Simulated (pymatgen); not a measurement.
# Mg₃Al₁₈Cr₂ seen with X-rays and with neutrons

Mg₃Al₁₈Cr₂ (space group Fd3̄m, No. 227), with a = 14.392 Å (computed by DFT). Both patterns were computed from this one structure by kinematic theory, for Cu Kα radiation (1.5418 Å) and neutrons of 1.5402 Å (nuclear scattering alone). The axis Q = 4π sin θ/λ doesn’t depend on the wavelength, so lines of the same planes stand at the same place.

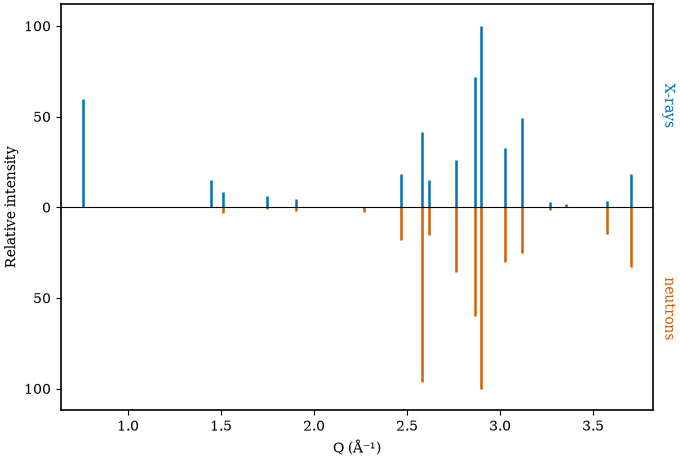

(622), at d = 2.170 Å, is the strongest line with both in the range shown. (531) goes from 41 % with X-rays to 97 % with neutrons. X-rays scatter from electrons, so Cr with 24 of them outweighs Mg with 12, and the atoms' scattering falls off towards high Q. Neutrons scatter from nuclei, without such a fall-off, and with scattering lengths that have nothing to do with the number of electrons: 3.6 fm for Cr, 3.4 fm for Al and 5.4 fm for Mg. The X-ray pattern was computed with the atoms at rest, the neutron pattern with B factors of 1.0 to 1.4 Å². Both patterns are scaled to their strongest line in the range shown; lines under about 1 % are missing. Whether Mg₃Al₁₈Cr₂ takes this structure at room conditions isn't tested here.

Measured cost of the runs behind these results (pymatgen, Mg3Al18Cr2), all on 1 thread of Arm Neoverse N1, shared host:

| run | wall time |
| --- | --- |
| X-ray powder pattern | 3.2 s |
| neutron powder pattern | 2.7 s |
